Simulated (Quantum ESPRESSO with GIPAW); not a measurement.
# Why P(2) and P(1) differ in the NMR of P₃N₅

P₃N₅, monoclinic, space group C2/c (No. 15). Shieldings were computed by the GIPAW method with PBEsol in Quantum ESPRESSO, after the atoms had been relaxed in the given cell. The method adds up four parts: the currents of the core electrons, of the valence electrons as smooth waves, and two corrections for what these waves miss close to the nucleus, one diamagnetic and one paramagnetic.

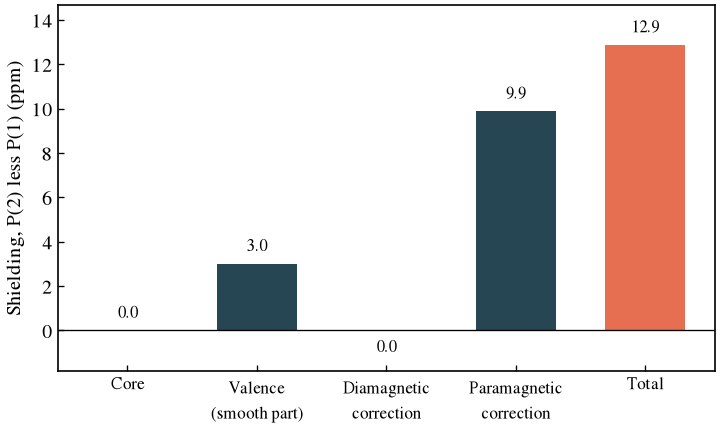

| site | neighbours | core | valence | diamagnetic corr. | paramagnetic corr. | shielding (ppm) |
| --- | --- | --- | --- | --- | --- | --- |
| P(1) | four N at 1.57 to 1.67 Å | 907.9 | −41.1 | −2.0 | −532.5 | 332.2 |
| P(2) | four N at 1.55 to 1.71 Å | 907.9 | −38.1 | −2.1 | −522.6 | 345.1 |

P(2) is shielded by 12.9 ppm more than P(1). Most of this, 9.9 ppm, comes from the paramagnetic correction. The core, though it shields strongly, is taken from the free atom and drops out of the difference. Paramagnetic currents need empty states that the field can mix in, so they answer to bonding far more than diamagnetic ones do. The structure is taken as given: this run doesn't tell whether it is the form that the compound takes at room conditions.

Measured cost of this study's runs, whether or not they are used above (PBEsol, P3N5, 16 atoms, k-mesh 4×4×3, cutoff 55 Ry), all on 4 MPI ranks of Arm Neoverse V1, shared host:

| program | run | wall time |
| --- | --- | --- |
| Quantum ESPRESSO's pw.x | SCF | 2 min |
| Quantum ESPRESSO's gipaw.x | NMR shieldings | 21 min |

Each time is that of one step. Some steps read the files of earlier runs, which need not all be listed here.

[This study's Quantum ESPRESSO runs used a patched development version (8.0dev).]
